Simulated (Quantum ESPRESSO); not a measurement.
# Phonon dispersion of K

K (space group Im3̄m, No. 229), with a = 5.045 Å. The phonons were computed with LDA in Quantum ESPRESSO by density-functional perturbation theory on 4 × 4 × 4 wavevectors, at the computed lattice constants. The density of states is smoothed a little.

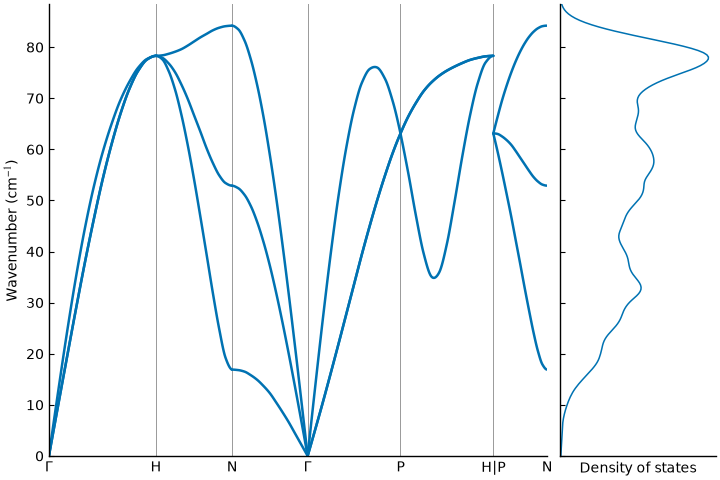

## Questions

1. What do the slopes of the acoustic branches at Γ tell?
2. How many atoms does the primitive cell hold, judging by the number of branches?
3. Which of the acoustic branches coincide along a line from Γ?
4. What is the highest frequency on the path, in cm⁻¹ and in THz?

## Answers

1. The slopes of the acoustic branches next to Γ give speeds of sound towards H of 1.7 km/s for the two transverse waves and 2.2 km/s for the longitudinal one.
2. One: there are 3 branches, three for each atom.
3. Along Γ–P, for example, the two lowest branches coincide: they are the transverse acoustic pair, which reaches 63.1 cm⁻¹ at P.
4. 84.2 cm⁻¹, which is 2.52 THz.

Measured cost of this study's runs, whether or not they are used above (LDA, K, 1 atom, k-mesh 12×12×12, cutoff 72 Ry, q-mesh 4×4×4), on shared hosts:

| program | run | hardware | wall time |
| --- | --- | --- | --- |
| Quantum ESPRESSO's ph.x | phonons by linear response | 4 MPI ranks of Arm Neoverse V1 | 59 min |
| Quantum ESPRESSO's matdyn.x | phonon dispersion | 1 thread of Arm Neoverse V1 | 0.46 s |

Each time is that of one step. Some steps read the files of earlier runs, which need not all be listed here.

[This study's Quantum ESPRESSO runs used version 7.5.]
